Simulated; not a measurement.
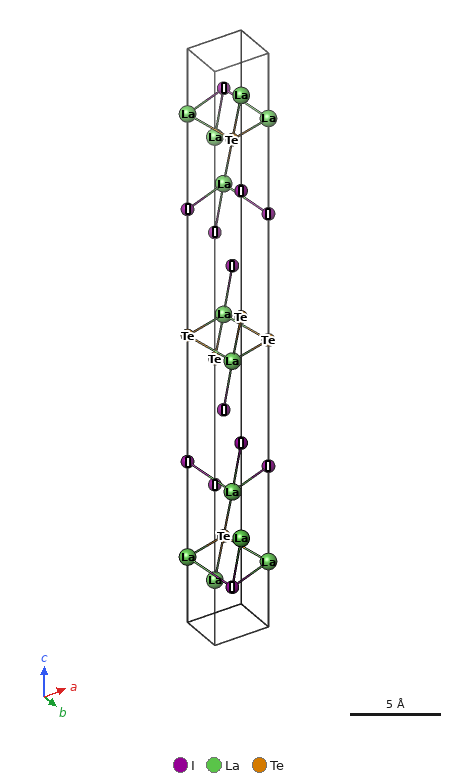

Figure 1. The structure (ball-and-stick view of the cell 3 times as large as that of the calculation, set on its symmetry axes, seen at an oblique angle). An atom can appear more than once, as a periodic image. Near neighbours in the periodic cell (some may lie outside the picture): I has 3 La at 3.33 Å; La has 3 I at 3.33 Å and 3 Te at 3.18 Å; Te has 6 La at 3.18 Å.

## Run report: La2TeI2, single-point calculation

- system: La2TeI2 (R-3m, 5 atoms in the cell)
- method: DFT PBE, scalar-relativistic, plane waves, PAW, no spin polarisation

The structure derives from a Materials Project entry. Figures and captions count atoms from 1; the log counts them from 0 in places.

Input file
```yaml
crystal:
  lattice:
    - [2.29104552, 1.32273575, 11.14058686]
    - [-2.29104552, 1.32273575, 11.14058686]
    - [0.0, -2.64547149, 11.14058686]
  atoms:
    - { symbol: I, position: [0.28018112, 0.28018112, 0.28018112] }
    - { symbol: I, position: [0.71981888, 0.71981888, 0.71981888] }
    - { symbol: La, position: [0.11391073, 0.11391073, 0.11391073] }
    - { symbol: La, position: [0.88608927, 0.88608927, 0.88608927] }
    - { symbol: Te, position: [0.5, 0.5, 0.5] }
basis:
  ecutwfc: 420
kpoints:
  mp_grid: { grid: [6, 6, 6] }
hamiltonian:
  xc: pbe
scf:
  occupations: { method: gaussian, width: 0.1 }
output:
  forces: true
  stress: true
  eigenvalues: true
```

Run on 8 threads of Intel Xeon @ 2.50GHz (Skylake/Cascade Lake), 32 GiB of memory available, shared host.

Run as:
```bash
dft run input.yaml --threads 8 --pin off --max-ram 14336MiB --backend cpu --events-out ev --progress --plain --runs-dir out
```

The program's output
```
basis.fft_grid_basis auto: the FFT boxes are laid along the combinations [[1, 0, -1], [0, 1, -1], [0, 0, 1]] of the cell's own vectors, 4.582, 4.582 and 11.450 Å long. The dense box has 32×32×80 points. Along the cell's own vectors, as sized, it would have 80×80×80, 6.25 times as many. Of the 12 symmetry operations that the crystal satisfies within crystal.symmetry.tolerance (time reversal apart; of a slab, those that keep its plane) the dense box along the cell's own vectors carries 12, and the one as laid loses 8 of those. basis.fft_grid_basis: typed keeps the cell's own vectors: state it where this run's energies or levels are differenced outside the engine with another run's, or held beside a run that keeps those vectors.
Engine: dft, x86_64-unknown-linux-gnu
Pseudopotentials: kind: paw
Pseudopotential: I, paw, valence charge 17, recommended cutoff 420 eV (normal), I.paw
Pseudopotential: La, paw, valence charge 11, recommended cutoff 420 eV (normal), La.paw
Pseudopotential: Te, paw, valence charge 16, recommended cutoff 420 eV (normal), Te.paw
Functional definition: PBE
  parameter kappa = 0.804
  parameter beta = 0.06672455060314922
  exchange = pbe_x(kappa = kappa, mu = beta*pi^2/3)
  correlation = pbe_c(beta = beta)
Crystal: 5 atoms, lattice volume = 202.566 Å³
Basis set: ecut = 420 eV, 3973 PW (Γ), FFT grids on a1−a3, a2−a3, a3, exchange–correlation on 64×64×160 points (8 copies of the dense FFT grid, shifted against one another)
Bands: 44, of which v1, the nominal top of the filled ones, is band 36 counted from 1 (35 counted from 0)
Symmetry: 12 space group operations
Space group: R-3m (ITA 166), of the structure as read, at distance tolerance 5.9e-5 Å
k-points: 32 of 216
Non-local potential: I, projectors of the file, l = 0: 2, l = 1: 2, l = 2: 2, l = 3: 2
Non-local potential: La, projectors of the file, l = 0: 3, l = 1: 2, l = 2: 2, l = 3: 3
Non-local potential: Te, projectors of the file, l = 0: 2, l = 1: 2, l = 2: 2, l = 3: 2
PAW form: soft (Blöchl's): semilocal exchange-correlation on the pseudo side does not see the compensation charge
PAW one-centre angular grid: I, 590 points (default); XC on 64 Gauss nodes
PAW one-centre angular grid: La, 590 points (default); XC on 64 Gauss nodes
PAW one-centre angular grid: Te, 590 points (default); XC on 64 Gauss nodes
Initial density: superposition of atomic densities (neutral atoms: chi_scale 0, normalization atom), corrected by the library's trained network
Initial wavefunctions: pseudopotential atomic-orbital guess
Functional: x = pbe(κ = 0.804, μ = 0.2195149727645171), c = pbe(β = 0.06672455060314922)
SCF iter   1: F=—  HF=-34513.636192 eV  |F-HF|=—  |Δ(HF+E_count)|=         —  Δρ=2.90e-3  dr2=8.96e-2  ethr=1.77e-3  ⟨swp⟩=7.3  Hψ=5639  notcnv=0
preconditioner: auto → LDOS  [metal: Δε(μ)=0.000 eV  Ē_g=6.589 eV  σ=0.100 eV  W_gap=0.00  n_scr=44 (ndim 8)  ℏωp=13.3 eV  f_vac=0.089  D(μ)=1.92/eV (n_scr^D=4)  β→1.0]
SCF iter   2: F=—  HF=-34513.623195 eV  |F-HF|=—  |Δ(HF+E_count)|=   1.30e-2  Δρ=2.57e-3  dr2=5.66e-2  ethr=1.24e-4  ⟨swp⟩=4.7  Hψ=3751  notcnv=0  defer=48
SCF iter   3: F=—  HF=-34513.614143 eV  |F-HF|=—  |Δ(HF+E_count)|=   9.05e-3  Δρ=9.65e-4  dr2=8.11e-3  ethr=7.86e-5  ⟨swp⟩=3.6  Hψ=3234  notcnv=0  defer=48
SCF iter   4: F=—  HF=-34513.612817 eV  |F-HF|=—  |Δ(HF+E_count)|=   1.33e-3  Δρ=2.78e-4  dr2=5.26e-4  ethr=1.13e-5  ⟨swp⟩=2.0  Hψ=2292  notcnv=0  defer=48
SCF iter   5: F=—  HF=-34513.612736 eV  |F-HF|=—  |Δ(HF+E_count)|=   8.02e-5  Δρ=8.26e-5  dr2=1.66e-5  ethr=7.30e-7  ⟨swp⟩=2.8  Hψ=2008  notcnv=0  defer=48
SCF iter   6: F=—  HF=-34513.612769 eV  |F-HF|=—  |Δ(HF+E_count)|=   3.28e-5  Δρ=2.45e-5  dr2=1.61e-6  ethr=2.31e-8  ⟨swp⟩=2.2  Hψ=1985  notcnv=0  defer=48
SCF iter   7: F=—  HF=-34513.612770 eV  |F-HF|=—  |Δ(HF+E_count)|=   9.01e-7  Δρ=6.76e-6  dr2=1.32e-7  ethr=2.23e-9  ⟨swp⟩=2.7  Hψ=2794  notcnv=0  defer=48
SCF iter   8: F=-34513.612770 eV  HF=-34513.612770 eV  |F-HF|=1.10e-9  |Δ(HF+E_count)|=   3.03e-8  Δρ=1.97e-6  dr2=1.17e-8  ethr=1.39e-10  ⟨swp⟩=15.3  Hψ=7762  notcnv=0
SCF 1 converged in 8 iterations: F = -34513.612770 eV  dr2 = 1.17e-8
  greatest PAW one-centre occupation: 0.999 electrons in one spin orbital (limit 2), on the I atom at site 1 (counted from 0), in its partial waves of l = 2
```

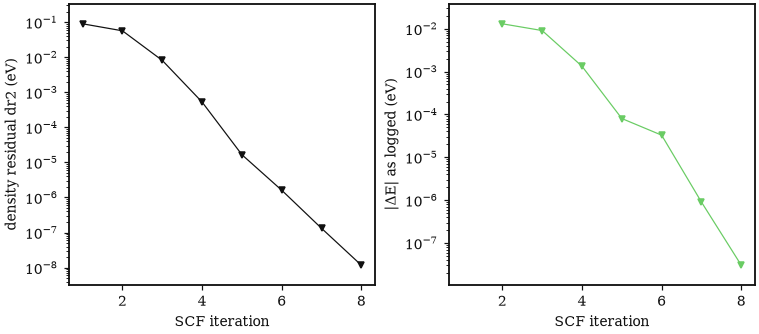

Figure 2. Convergence of the self-consistent field: density residual dr2 and size of the energy change against the SCF iteration. The residual falls at every step.

```
SCF converged after 8 iterations
Free energy (F): -34513.612770 eV
Harris-Foulkes:  -34513.612770 eV  (|F-HF|=1.10e-9)
Internal energy: -34513.603013 eV  (E = F + TS)
E sigma→0 (E₀):  -34513.607892 eV
Entropy (-TS):   -0.009757 eV (-1.951 meV/atom)
Fermi energy:    8.629690 eV
--- Per-component energies (eV) ---
  E_band       = -1165.160531
  E_kinetic    = 940.032916
  E_local      = -6752.065402  (includes V_loc(G=0)·N_el)
  E_nonlocal   = -297.516249
  E_hartree    = 3472.250235
  E_xc         = -658.101686
  E_vxc        = -655.286460  (∫ρ·V_xc dr)
  E_paw        = -25130.982748  (= ΣΔE_a)
  E_vpaw       = -1344.826441  (= ΣTr[D̂ρ^β])
  E_aug_tail   = -0.000239  (compensation charges beyond the density's cutoff)
  E_ewald      = -6087.219842
  E_smearing   = -0.009757  (= −TS)
  E_closure    = -0.000000  (closes the sum)
  Σ components = -34513.612770   (vs F -34513.612770, Δ=0.00e0)
--- Forces (eV/Å), atoms counted from 1 ---
  atom   1  I     -0.00000000    -0.00000000    -0.11551717
  atom   2  I      0.00000000     0.00000000     0.11551717
  atom   3  La     0.00000000    -0.00000000    -0.00818819
  atom   4  La    -0.00000000     0.00000000     0.00818819
  atom   5  Te    -0.00000000    -0.00000000    -0.00000000
  max |Σ_I F_I| component: 1.21e-17 eV/Å
--- Stress (GPa, compression-positive) ---
       -0.444759       0.000000      -0.000000
        0.000000      -0.444759       0.000000
       -0.000000       0.000000      -0.170562
  P = ⅓ Tr σ = -0.3534 GPa (-3.534 kbar)
--- Band table (eV; the first three rows and the last of 32) ---
  k-point 0: bands = ["-37.4279", "-37.4279", "-37.4278", "-37.4278", "-37.4239", "-37.4239", "-37.4239", "-37.4239", "-37.4237", "-37.4237", "-28.8567", "-28.8567", "-28.8329", "-28.8269", "-28.8269", "-24.9926", "-24.9765", "-9.0041", "-8.7271", "-8.6468", "-8.6468", "-8.6362", "-8.6362", "-5.1459", "-4.9503", "-3.1303", "3.7911", "4.1883", "4.7778", "4.7778", "5.2128", "5.2128", "5.8518", "5.8518", "5.8597", "8.8143", "8.8895", "8.8895", "9.3458", "9.6845", "9.6954", "9.6954", "9.7247", "9.7247"]
  k-point 1: bands = ["-37.4279", "-37.4279", "-37.4278", "-37.4278", "-37.4239", "-37.4239", "-37.4239", "-37.4239", "-37.4237", "-37.4236", "-28.8572", "-28.8566", "-28.8328", "-28.8269", "-28.8268", "-24.9883", "-24.9734", "-8.9665", "-8.7666", "-8.7113", "-8.6731", "-8.6711", "-8.6365", "-5.0739", "-4.9278", "-3.1105", "3.9143", "4.1064", "4.7961", "4.9369", "5.0540", "5.1960", "5.2360", "5.6499", "5.6672", "8.4084", "8.9434", "9.1129", "9.5953", "9.6407", "9.6476", "9.6881", "9.6923", "9.6943"]
  k-point 2: bands = ["-37.4279", "-37.4279", "-37.4278", "-37.4277", "-37.4239", "-37.4239", "-37.4238", "-37.4238", "-37.4236", "-37.4236", "-28.8582", "-28.8566", "-28.8326", "-28.8269", "-28.8265", "-24.9791", "-24.9678", "-8.9739", "-8.8569", "-8.7942", "-8.7120", "-8.6683", "-8.6501", "-4.9729", "-4.8935", "-3.0368", "3.8848", "4.2025", "4.3162", "4.7913", "4.9330", "5.0867", "5.1294", "5.3531", "5.5172", "7.8634", "9.2381", "9.4451", "9.4647", "9.6417", "9.6589", "9.6901", "9.6999", "9.7181"]
  k-point 31: bands = ["-37.4279", "-37.4279", "-37.4278", "-37.4278", "-37.4239", "-37.4239", "-37.4239", "-37.4239", "-37.4237", "-37.4237", "-28.8567", "-28.8567", "-28.8329", "-28.8269", "-28.8269", "-24.9926", "-24.9765", "-9.0029", "-8.7287", "-8.6468", "-8.6468", "-8.6362", "-8.6362", "-5.0880", "-5.0132", "-3.1230", "3.5155", "4.7476", "4.7476", "4.9624", "5.2388", "5.2997", "5.2997", "5.7840", "5.7840", "8.8412", "8.8835", "8.8835", "9.3541", "9.7058", "9.7058", "9.7179", "9.7179", "9.7338"]
```

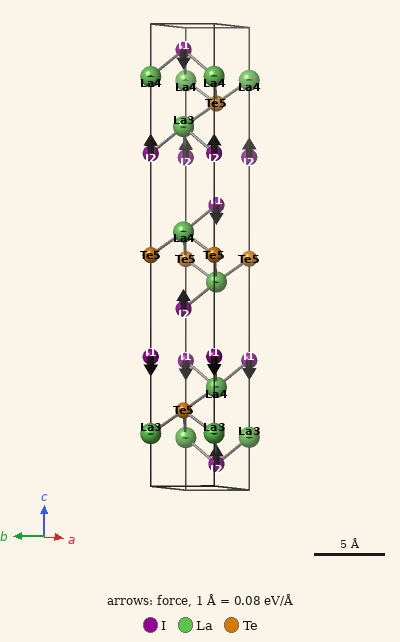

Figure 3. Forces on the atoms as black arrows (ball-and-stick view of the cell 3 times as large as that of the calculation, set on its symmetry axes, seen at an oblique angle; atoms are numbered from 1 in the order of the input). The largest act on I1, I2 (0.12 eV/Å). The geometry is not a stationary point of this energy.

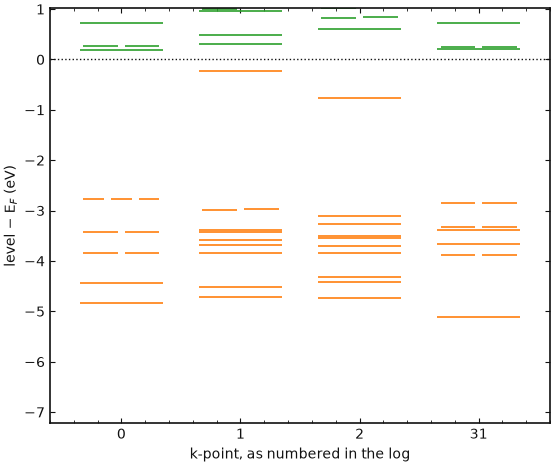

Figure 4. Kohn–Sham levels near the Fermi level (dotted) at the few k-points that the log prints; levels within 0.02 eV of each other stand side by side. The system is metallic on the full mesh.

Results in brief

- outcome: converged
- space group (tolerance 0.01 Å): R-3m (166)
- electrons treated: 72
- free energy: −34513.6128 eV
- Fermi energy: 8.630 eV
- gap on the k-point mesh: none (metallic)
- pressure: −0.35 GPa
- largest force (length of the vector): 0.116 eV/Å
- wall time: 2.7 s (CPU time 18 s)
- peak memory: 0.96 GiB
